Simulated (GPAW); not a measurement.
# Dielectric function and optical constants of AlP

Aim: the dielectric function of AlP, and the optical constants that follow from it. The cell comes from an older database entry, whose edges can differ from later determinations, mostly by under a per cent.

Program: GPAW 26.7.0. Level of theory: DFT, PBE, plane-wave PAW (GPAW data sets), scalar-relativistic, RPA, optical limit. Results are calculated unless marked as measured.

The database entry behind the starting cell differs from later determinations by our own check (0.1 to 0.3 % short, probably kX units), so it need not match the best structure at ambient conditions.

### Step 1. The starting structure

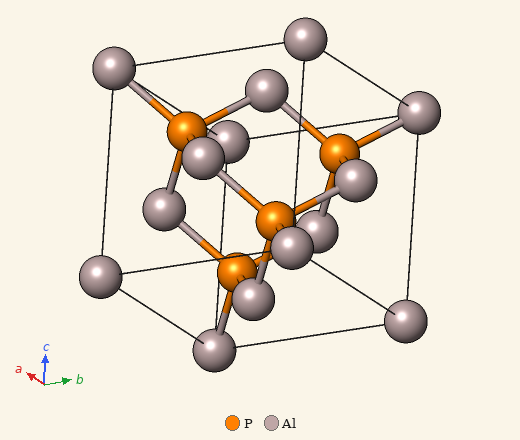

Start, viewed from a free direction; phosphorus orange, aluminium light grey. This picture shows the conventional cell, with its axes. Bonds to atoms that aren't drawn are left out. Some periodic images of atoms are drawn too.

As a file:

```
P Al
1.0
     0.00000    2.72550    2.72550
     2.72550    0.00000    2.72550
     2.72550    2.72550    0.00000
P Al
1 1
Cartesian
  4.0882 4.0882 4.0882
  0.0000 0.0000 0.0000
```

### Step 2. Ground state

First the ground state: is it a metal or has it a gap?

This step: DFT, PBE, plane-wave PAW (GPAW data sets), scalar-relativistic, ground state (GPAW 26.7.0).

Contents of gs.py:

```python
from ase import Atoms
from ase.dft.bandgap import bandgap
from gpaw import GPAW, PW, FermiDirac

atoms = Atoms(['P', 'Al'],
              cell=[[0.000000000000, 2.725500000000, 2.725500000000],
                    [2.725500000000, 0.000000000000, 2.725500000000],
                    [2.725500000000, 2.725500000000, 0.000000000000]],
              scaled_positions=[[0.750000000000, 0.750000000000, 0.750000000000],
                                [0.000000000000, 0.000000000000, 0.000000000000]],
              pbc=[True, True, True])
atoms.calc = GPAW(mode=PW(500), xc='PBE', kpts={'size': (7, 7, 7), 'gamma': True},
                  occupations=FermiDirac(0.05), maxiter=150, txt='gs.txt')
print('energy (eV)', atoms.get_potential_energy())
print('Fermi level (eV)', atoms.calc.get_fermi_level())
print('valence electrons', atoms.calc.get_number_of_electrons())
print('gap (eV)', bandgap(atoms.calc, output=None)[0])
print('direct gap (eV)', bandgap(atoms.calc, direct=True, output=None)[0])
atoms.calc.write('gs.gpw')
```

Started as:

```sh
OMP_NUM_THREADS=1 python gs.py
```

Numbers of over 12 decimals in the logs are rounded to 6 here.

What it wrote:

```text
__  _  _
 | _ |_)|_||  |
 |__||  | ||/\| - 26.7.0

Versions:
  Python: 3.12.14
  ASE:    3.29.0
  Numpy:  2.5.5
  Scipy:  1.18.1
  Libxc:  7.0.0

Input parameters:
  mode=PW(ecut=500.0),
  kpts=MonkhorstPack(size=(7, 7, 7), gamma=True),
  maxiter=150,
  occupations=Occupations(name='fermi-dirac', width=0.05, fixmagmom=False),
  xc=XC(name='PBE')

Diagonalizing LCAO Hamiltonian
Converting LCAO to pw mode

                    P

       Al

Atoms  # Å, Bohr magnetons
|   | symbol |        x |        y |        z |    initial magnetic moments |
| 0 |      P | 4.088250 | 4.088250 | 4.088250 | ( 0.0000,  0.0000,  0.0000) |
| 1 |     Al | 0.000000 | 0.000000 | 0.000000 | ( 0.0000,  0.0000,  0.0000) |

Unit cell  # Å
| periodic |        x |        y |        z |  lengths |    angles |
|      yes | 0.000000 | 2.725500 | 2.725500 | 3.854439 | 60.000000 |
|      yes | 2.725500 | 0.000000 | 2.725500 | 3.854439 | 60.000000 |
|      yes | 2.725500 | 2.725500 | 0.000000 | 3.854439 | 60.000000 |

Number of symmetries: 24
Symmetry operations  # r_c * U_cc + t_c -> r_c
|    | kind |            matrix            |
|  0 |  E   |  1, 0, 0,  0, 1, 0,  0, 0, 1 |
|  1 |  σ   |  1, 0, 0,  0, 0, 1,  0, 1, 0 |
|  2 |  σ   |  1, 0,-1,  0, 1,-1,  0, 0,-1 |
|  3 |  C3  |  1, 0,-1,  0, 0,-1,  0, 1,-1 |
|  4 |  C3  |  1,-1, 0,  0,-1, 1,  0,-1, 0 |
|  5 |  σ   |  1,-1, 0,  0,-1, 0,  0,-1, 1 |
|  6 |  σ   |  0, 1, 0,  1, 0, 0,  0, 0, 1 |
|  7 |  C3  |  0, 1, 0,  0, 0, 1,  1, 0, 0 |
|  8 |  C2  |  0, 1,-1,  1, 0,-1,  0, 0,-1 |
|  9 |  S4  |  0, 1,-1,  0, 0,-1,  1, 0,-1 |
| 10 |  C3  |  0, 0, 1,  1, 0, 0,  0, 1, 0 |
| 11 |  σ   |  0, 0, 1,  0, 1, 0,  1, 0, 0 |
| 12 |  S4  |  0, 0,-1,  1, 0,-1,  0, 1,-1 |
| 13 |  C3  |  0, 0,-1,  0, 1,-1,  1, 0,-1 |
| 14 |  S4  |  0,-1, 1,  1,-1, 0,  0,-1, 0 |
| 15 |  C2  |  0,-1, 1,  0,-1, 0,  1,-1, 0 |
| 16 |  C3  |  0,-1, 0,  1,-1, 0,  0,-1, 1 |
| 17 |  S4  |  0,-1, 0,  0,-1, 1,  1,-1, 0 |
| 18 |  S4  | -1, 1, 0, -1, 0, 1, -1, 0, 0 |
| 19 |  C3  | -1, 1, 0, -1, 0, 0, -1, 0, 1 |
| 20 |  C3  | -1, 0, 1, -1, 1, 0, -1, 0, 0 |
| 21 |  S4  | -1, 0, 1, -1, 0, 0, -1, 1, 0 |
| 22 |  σ   | -1, 0, 0, -1, 1, 0, -1, 0, 1 |
| 23 |  C2  | -1, 0, 0, -1, 0, 1, -1, 1, 0 |

BZ-sampling:
  Number of BZ points: 343
  Number of IBZ points: 20

  Monkhorst-Pack size: [7, 7, 7]
  Monkhorst-Pack shift: [0, 0, 0]

K-points  # in reciprocal-cell coordinates
|     |                                coordinates |     weight |
|   0 | (  0.00000000,   0.00000000,   0.00000000) | 0.00291545 |
|   1 | (  0.14285714,   0.14285714,   0.00000000) | 0.01749271 |
|   2 | (  0.14285714,   0.14285714,   0.14285714) | 0.02332362 |
|   3 | (  0.28571429,   0.14285714,   0.14285714) | 0.03498542 |
|   4 | (  0.28571429,   0.28571429,   0.00000000) | 0.01749271 |
|   5 | (  0.28571429,   0.28571429,   0.14285714) | 0.06997085 |
|   6 | (  0.28571429,   0.28571429,   0.28571429) | 0.02332362 |
|   7 | (  0.42857143,  -0.28571429,  -0.28571429) | 0.03498542 |
|   8 | (  0.42857143,   0.28571429,  -0.42857143) | 0.13994169 |
|   9 | (  0.42857143,   0.28571429,  -0.28571429) | 0.06997085 |
| ... |                                            |            |
|  19 | (  0.42857143,   0.42857143,   0.42857143) | 0.02332362 |

Plane wave coefficients: 1040
Cutoff: 500.0 eV

Spin-components: 1 (collinear spins)
Bands:           8
Projectors:      10
Spin-degeneracy: 2
Datatype:        complex128

Parallelization:
  kpt:    1
  domain: 1
  band:   1

Density:
  Valence electrons: 8.0
  Components: 1
  Grid points: [20 20 20]
  Charge: 0.0  # |e|

Potential:
  Grid points: [20 20 20]

species:
  P:
    name:    Phosphorus
    id:
    Z:       15.0
    valence: 5
    core:    10
    charge:  0.0  # [|e|]
    compensation charges:
      type: gauss
      rc: 0.30  # [Å]
      lmax: 2
    cutoffs:
      filter: 1.69  # [Å]
      core: 1.81  # [Å]
    projectors
    | kind |    occ | energy [eV] | rcut [Å] |
    |   3s |  2.000 |     -13.968 |    0.953 |
    |   3p |  3.000 |      -5.506 |    0.953 |
    |    s |        |      13.244 |    0.953 |
    |    p |        |      21.705 |    0.953 |
    |    d |        |       0.000 |    0.953 |

    Using partial waves for P as LCAO basis

  Al:
    name:    Aluminium
    id:
    Z:       13.0
    valence: 3
    core:    10
    charge:  0.0  # [|e|]
    compensation charges:
      type: gauss
      rc: 0.34  # [Å]
      lmax: 2
    cutoffs:
      filter: 1.91  # [Å]
      core: 2.36  # [Å]
    projectors
    | kind |    occ | energy [eV] | rcut [Å] |
    |   3s |  2.000 |      -7.753 |    1.085 |
    |   3p |  1.000 |      -2.712 |    1.085 |
    |    s |        |      19.459 |    1.085 |
    |    p |        |      24.499 |    1.085 |
    |    d |        |       0.000 |    1.085 |

    Using partial waves for Al as LCAO basis

Reference energy: -15906.336924  # eV

eigensolver:
  PPCG
  Converge bands: occupied
  niter=2

density mixing:
  MSR1-Mixer
  Pratt-step length: 0.05
  Maximum mixing coefficient: 0.75
  Old densities: 10
  SVD Regularization: 0.005
  Good broyden scale: 1.0
  Trust region scale: 1.0
  Backstep threshold: 4.0
  History deletion threshold: 6.0
  Fourier metric: weight=20.0, sigma=0.015

occupation numbers:
  Fermi-Dirac:
    width: 0.0500  # eV

poisson solver:
  ecut: 4000.0  # eV

xc functional:
  name: PBE with 2 nearest neighbor stencil

convergence criteria:
- Maximum [total energy] change in last 3 cyles: 0.0005 eV / valence electron
- Maximum integral of absolute [dens]ity change: 0.0001 electrons / valence electron
- Maximum integral of absolute [eigenst]ate change: 4e-08 eV^2 / valence electron
maximum number of iterations: 150

SCF iterations
|iter     |      energy | eigst |  dens |
|iter:   1||  -10.564893 | -0.22 |       |
|iter:   2||  -10.519186 | -2.24 | -0.78 |
|iter:   3||  -10.321194 | -1.62 | -0.81 |
|iter:   4||  -10.322796 | -3.02 | -1.48 |
|iter:   5||  -10.323139c| -4.23 | -2.04 |
|iter:   6||  -10.323184c| -5.63 | -2.76 |
|iter:   7||  -10.323186c| -7.10 | -3.65 |
|iter:   8||  -10.323186c| -8.33c| -4.21c|

Converged in 8 steps
SCF loop duration: 1.767 s (0.221 s/step)
Energy contributions relative to reference atoms: (reference = -15906.336924)

Energy contributions:
  Kinetic:          15.296583
  Coulomb:         -13.375942
  Zero:             -0.021386
  External:          0.000000
  Xc:              -12.222441
  Entropy:          -0.000000
  Spinorbit:         0.000000
  ----------------------------
  Free energy:     -10.323186
  Extrapolated:    -10.323186

dipole moment: (-6.402293, -6.402293, -6.402293)  # |e|*Ang

Fermi level: 5.133
Eigenvalues  # (at kpt = [0.000, 0.000, 0.000])
| band index |      eig [eV] | occ [0-2] |
|          0 |        -7.238 |     2.000 |
|          1 |         4.298 |     2.000 |
|          2 |         4.298 |     2.000 |
|          3 |         4.298 |     2.000 |
|          4 |         7.641 |     0.000 |
|          5 |         8.862 |     0.000 |
|          6 |         8.862 |     0.000 |
|          7 |         8.862 |     0.000 |

Gap: 1.696 eV
Transition (v -> c):
  (s=0, k=0, n=3, [0.00, 0.00, 0.00]) -> (s=0, k=16, n=4, [0.43, 0.43, 0.00])
Direct/indirect transitions are different
Direct gap: 3.343 eV
Transition at: (s=0, k=0, n=3, [0.00, 0.00, 0.00])

--- standard output ---
energy (eV) -10.323186
Fermi level (eV) 5.133052
valence electrons 8.0
gap (eV) 1.696117
direct gap (eV) 3.343276
```

Elapsed: 2.8 s, on 1 thread of Arm Neoverse V2, shared host; peak memory 0.13 GiB.

Numbers from this step:

| Quantity | Value |
| --- | --- |
| energy | -10.32 eV |
| Fermi energy | 5.133 eV |
| gap on the k-mesh | 1.696 eV |
| direct gap on the mesh | 3.343 eV |
| electrons | 8 |

There is a gap, 1.70 eV on this mesh (points off the mesh can give less), so no carriers' term is needed.

### Step 3. Bands for the response

At the fixed density, many empty bands are solved on the mesh of the response, since the spectrum sums over them.

This step: DFT, PBE, plane-wave PAW (GPAW data sets), scalar-relativistic, bands at fixed density (GPAW 26.7.0).

Contents of nscf.py:

```python
from ase.dft.bandgap import bandgap
from gpaw import GPAW, FermiDirac

calc = GPAW('gs.gpw').fixed_density(kpts={'size': (11, 11, 11), 'gamma': True}, nbands=32, convergence={'bands': 26},
                                    occupations=FermiDirac(0.001), txt='nscf.txt')
print('gap (eV)', bandgap(calc, output=None)[0])
print('direct gap (eV)', bandgap(calc, direct=True, output=None)[0])
print('top band over the Fermi level (eV)', min(calc.get_eigenvalues(kpt=k)[25] for k in range(len(calc.get_ibz_k_points()))) - calc.get_fermi_level())
calc.write('full.gpw', mode='all')
```

Started as:

```sh
OMP_NUM_THREADS=1 python nscf.py
```

What it wrote:

```text
Diagonalizing LCAO Hamiltonian
Converting LCAO to pw mode
convergence criteria:
- Maximum integral of absolute [eigenst]ate change: 4e-08 eV^2 / valence electron
maximum number of iterations: 150

SCF iterations
|iter     |      energy | eigst |  dens |
|iter:   1||             | +3.48 |       |
|iter:   2||             | +1.73 |       |
|iter:   3||             | -0.47 |       |
|iter:   4||             | -1.92 |       |
|iter:   5||             | -3.52 |       |
|iter:   6||             | -4.84 |       |
|iter:   7||             | -6.39 |       |
|iter:   8||             | -7.39 |       |
|iter:   9||             | -8.00c|       |
SCF steps: 9
  __  _  _
 | _ |_)|_||  |
 |__||  | ||/\| - 26.7.0

Versions:
  Python: 3.12.14
  ASE:    3.29.0
  Numpy:  2.5.5
  Scipy:  1.18.1
  Libxc:  7.0.0

Input parameters:
  mode=PW(ecut=500.0),
  convergence={'bands': 26},
  gpts=array([20, 20, 20]),
  kpts=MonkhorstPack(size=(11, 11, 11), gamma=True),
  maxiter=150,
  nbands=32,
  occupations=Occupations(name='fermi-dirac', width=0.001, fixmagmom=False),
  parallel={},
  xc=XC(name='PBE')

--- standard output ---
gap (eV) 1.619547
direct gap (eV) 3.343276
top band over the Fermi level (eV) 28.507079
```

Elapsed: 19 s, on 1 thread; peak memory 0.17 GiB.

Read-outs, printed or worked out from the files:

```
gap on the k-mesh : 1.620 eV
```

### Step 4. Dielectric function, RPA

Local fields let the induced charge screen the field inside the cell, which as a rule lowers ε, most along directions where the density is uneven.

This step: DFT, PBE, plane-wave PAW (GPAW data sets), scalar-relativistic, RPA, optical limit (GPAW 26.7.0).

Contents of df.py:

```python
from gpaw.response.df import DielectricFunction

df = DielectricFunction('full.gpw', frequencies={'type': 'nonlinear', 'domega0': 0.03, 'omega2': 8},
                        ecut=60,
                        eta=0.15,
                        nbands=26,
                        txt='df.txt')
for direction in ['x']:
    df.get_dielectric_function(xc='RPA', direction=direction, filename=f'df_{direction}.csv')
```

Started as:

```sh
OMP_NUM_THREADS=1 python df.py
```

What it wrote:

```text
Using integrator: PointIntegrator
NonLinearFrequencyDescriptor(from 0.000 to 45.181 eV, 452 points)
Nonperiodic BCs:  [False False False]
Using integrator: PointIntegrator
NonLinearFrequencyDescriptor(from 0.000 to 45.181 eV, 452 points)
Nonperiodic BCs:  [False False False]

Calculating chi0 body with:
    Ground state adapter containing:
    Number of spins: 1
    Number of kpoints: 1331
    Number of irreducible kpoints: 56
    Number of completely occupied states: 4
    Number of partially occupied states: 4

    Linear response parametrization:
    q_c: [0.0, 0.0, 0.0]
    Number of frequency points: 452
    Planewave cutoff: 60.0
    Number of bands: 26
    Number of planewaves: 51
    Broadening (eta): 0.15

Integrating chi0 body.

Symmetries of q_c:
    Direct symmetries (Uq -> q): 24
    Indirect symmetries (TUq -> q): 24
In total 48 allowed symmetries.

56 groups of equivalent kpoints. 95.792637% reduction.

Integral kind: spectral function

Calculating chi0 optical extensions with:
    Ground state adapter containing:
    Number of spins: 1
    Number of kpoints: 1331
    Number of irreducible kpoints: 56
    Number of completely occupied states: 4
    Number of partially occupied states: 4

    Linear response parametrization:
    Number of frequency points: 452
    Planewave cutoff: 60.0
    Number of bands: 26
    Number of planewaves: 51
    Broadening (eta): 0.15
Integrating chi0 head and wings.

Symmetries of q_c:
    Direct symmetries (Uq -> q): 24
    Indirect symmetries (TUq -> q): 24
In total 48 allowed symmetries.

56 groups of equivalent kpoints. 95.792637% reduction.

Integral kind: spectral function wings
```

Elapsed: 3.3 s, on 1 thread; peak memory 0.25 GiB.

Read-outs, printed or worked out from the files:

- electronic dielectric constant ε∞, mean over x, y and z (by symmetry where fewer were run): 7.527
- main peak of Im epsilon, first axis: 4.522 eV
- centre of weight of the strongest loss peak in the window: 16.71 eV

Some rows of df_x.csv (energy; Re and Im without local fields; Re and Im with them):

```text
0.000000, 8.661522, -0.000000, 7.526452, -0.000000
0.555532, 8.762668, 0.055701, 7.608441, 0.045135
1.143969, 9.112573, 0.127011, 7.891729, 0.102726
1.768324, 9.852704, 0.240904, 8.489357, 0.194177
2.431988, 11.364351, 0.485252, 9.704689, 0.389227
3.138794, 15.133508, 1.473327, 12.721270, 1.186866
3.893091, 20.658900, 11.922612, 16.601539, 9.225669
4.699832, 1.744847, 20.809089, 2.812164, 17.067714
5.564682, -3.473653, 16.647343, -0.294549, 13.118925
6.494155, -6.171604, 7.306101, -3.960358, 6.961367
7.495775, -4.079362, 4.717030, -2.668857, 4.626601
8.578281, -3.263054, 2.164047, -2.486614, 2.463143
9.751884, -2.007228, 1.253360, -1.646874, 1.412033
11.028587, -1.465363, 0.799496, -1.258480, 1.084587
12.422601, -0.934700, 0.484144, -0.796185, 0.706628
13.950874, -0.410915, 0.384930, -0.278979, 0.474676
15.633783, -0.119343, 0.225261, -0.023663, 0.278023
17.496047, 0.063595, 0.143089, 0.111571, 0.290491
19.567954, 0.278184, 0.086218, 0.278828, 0.189095
```

Values under the direct gap are tails of Lorentzian lines. Im ε, E ∥ x against photon energy; read off at these points:

```tsv
photon energy (eV)	Im ε, E ∥ x
0.0	0
1.0	0.0870
2.0	0.245
3.0	0.883
4.0	11.1
4.5	20.2
5.0	15.8
5.7	13.9
6.0	8.04
7.0	4.57
8.0	4.13
9.0	2.27
10.0	1.66
11.0	1.09
12.0	0.905
13.0	0.508
14.0	0.487
15.0	0.362
16.0	0.311
17.0	0.351
18.0	0.250
19.0	0.199
20.0	0.143
21.0	0.119
```

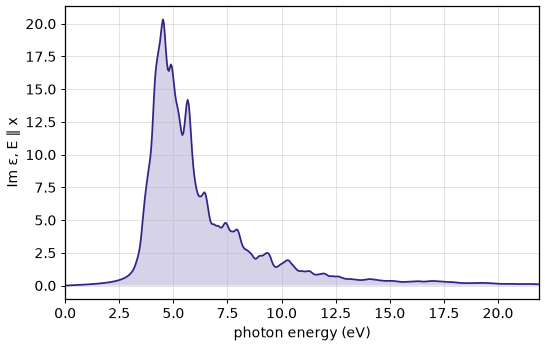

Im ε, E ∥ x against photon energy.

The Re ε, E ∥ x by photon energy:

```tsv
photon energy (eV)	Re ε, E ∥ x
0	7.53
2	8.82
4	17.2
6	-5.22
8	-3.02
10	-1.27
12	-0.948
14	-0.282
16	0.0556
18	0.136
20	0.307
```

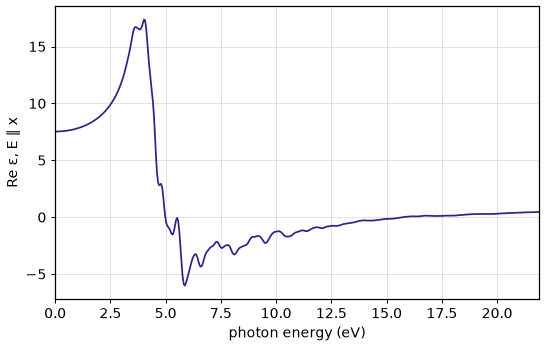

Re ε, E ∥ x against photon energy.

The Im ε, E ∥ x has structure finer than the step of the table below, so its rows give means over 2 eV, whole bins alone (the curve runs from 0 to 21.9 eV). Peaks (eV: height): without local fields 4.5: 26.0; with local fields 4.5: 20.3, 5.7: 14.2.

Values under the direct gap are tails of Lorentzian lines. Im ε, E ∥ x against photon energy; means over each step:

```tsv
photon energy (eV)	without local fields	with local fields
2	0.386	0.310
4	13.8	10.9
6	10.7	9.33
8	3.49	3.54
10	1.39	1.75
12	0.589	0.826
14	0.330	0.441
16	0.219	0.320
18	0.121	0.250
20	0.0772	0.158
```

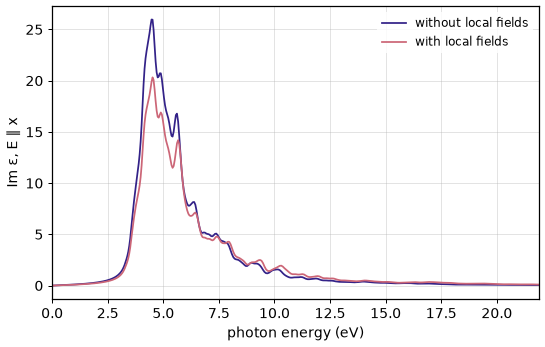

Im ε, E ∥ x, plotted against photon energy.

The refractive index n and extinction k by photon energy:

```tsv
photon energy (eV)	n	k
0	2.74	0
1	2.79	0.0156
2	2.97	0.0412
3	3.44	0.128
4	4.35	1.28
5	2.80	2.83
6	1.48	2.72
7	1.14	2.00
8	1.02	2.02
9	0.750	1.51
10	0.641	1.30
11	0.450	1.22
12	0.426	1.06
13	0.298	0.852
14	0.375	0.650
15	0.348	0.521
16	0.431	0.361
17	0.493	0.355
18	0.459	0.273
19	0.554	0.179
20	0.568	0.126
21	0.641	0.0929
```

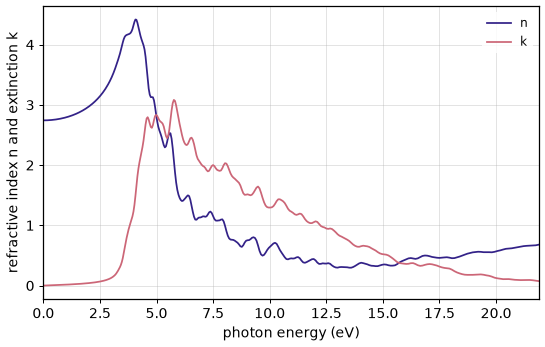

Refractive index n and extinction k against photon energy.

The loss function −Im 1/ε at q → 0, E ∥ x has structure finer than the step of the table below, so its rows give means over 1 eV, whole bins alone (the curve runs from 0 to 21.9 eV). Peaks (eV: height): 15.6: 3.57, 18.0: 3.14.

Values under the direct gap are tails of Lorentzian lines. The loss function −Im 1/ε at q → 0, E ∥ x by energy loss; means over each step:

```tsv
energy loss (eV)	loss function −Im 1/ε at q → 0, E ∥ x
1	0.00144
2	0.00318
3	0.00705
4	0.0284
5	0.0658
6	0.0914
7	0.151
8	0.171
9	0.250
10	0.320
11	0.369
12	0.545
13	0.796
14	1.46
15	2.36
16	3.15
17	2.75
18	2.92
19	1.84
20	1.28
21	0.709
```

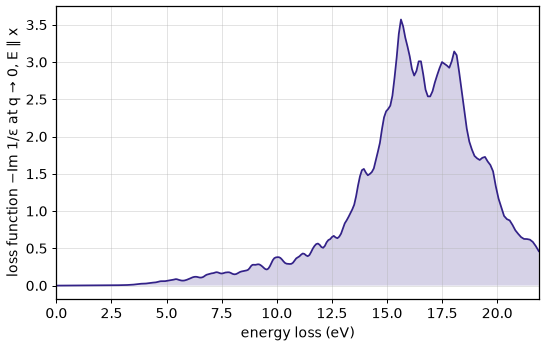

Loss function −Im 1/ε at q → 0, E ∥ x against energy loss.

Optical constants at common wavelengths, from n + ik = √ε:

```tsv
wavelength (nm)	n	k	R (%)	1/α
1064	2.81	0.019	22.6	4.5 µm
633	2.96	0.040	24.5	1.3 µm
450	3.28	0.090	28.4	397 nm
365	3.87	0.319	35.0	91 nm
308	4.38	1.345	43.0	18 nm
248	2.80	2.828	50.1	7.0 nm
193	1.49	2.386	49.9	6.4 nm
```

Below the direct gap, k and the depth come from the tails of the Lorentzian lines, not from transitions.

Rows near the edge hang on the gap, which this functional as a rule makes too small, and phonon-assisted absorption is left out.

### Step 5. Results

```yaml
electronic_dielectric_constant_eps_infinity_mean_over_x_y_and_z_by_symmetry_where_fewer_were_run_rpa: 7.53
main_peak_of_im_epsilon_first_axis: 4.52 eV
centre_of_weight_of_the_strongest_loss_peak_in_the_window_first_axis: 16.7 eV
```

What this shows: At this level (PBE, RPA) AlP has ε∞ = 7.53 and n = 2.77 at 1550 nm, and Im ε peaks at 4.5 eV. On the mesh the gap is 1.62 eV and the least direct gap 3.34 eV, so on this mesh the band edges lie at different points. Local fields change the static value along x from 8.66 to 7.53 (-13 %). Distinct maxima of Im ε, read by a parabola through the highest points, lie at 4.52 eV (20) and 5.66 eV (14). Excitons and phonon-assisted transitions are missing; PBE gaps are as a rule too small, which pulls the onset down and ε∞ up. The sum runs over mesh points, so small or evenly spaced maxima can still be ripples of the mesh.

[Machine, clock and banner lines and Python warnings are left out of the logs.]

[Logs are printed without paths, hosts, clocks, repeated set-up lines and the standing remarks that a program may print on its own settings, such as how far it seeks lower states.]

[Hosts, paths, dates, database ids (printed as entryN), source tags and the programs' standing remarks are cut or masked in the printed files.]
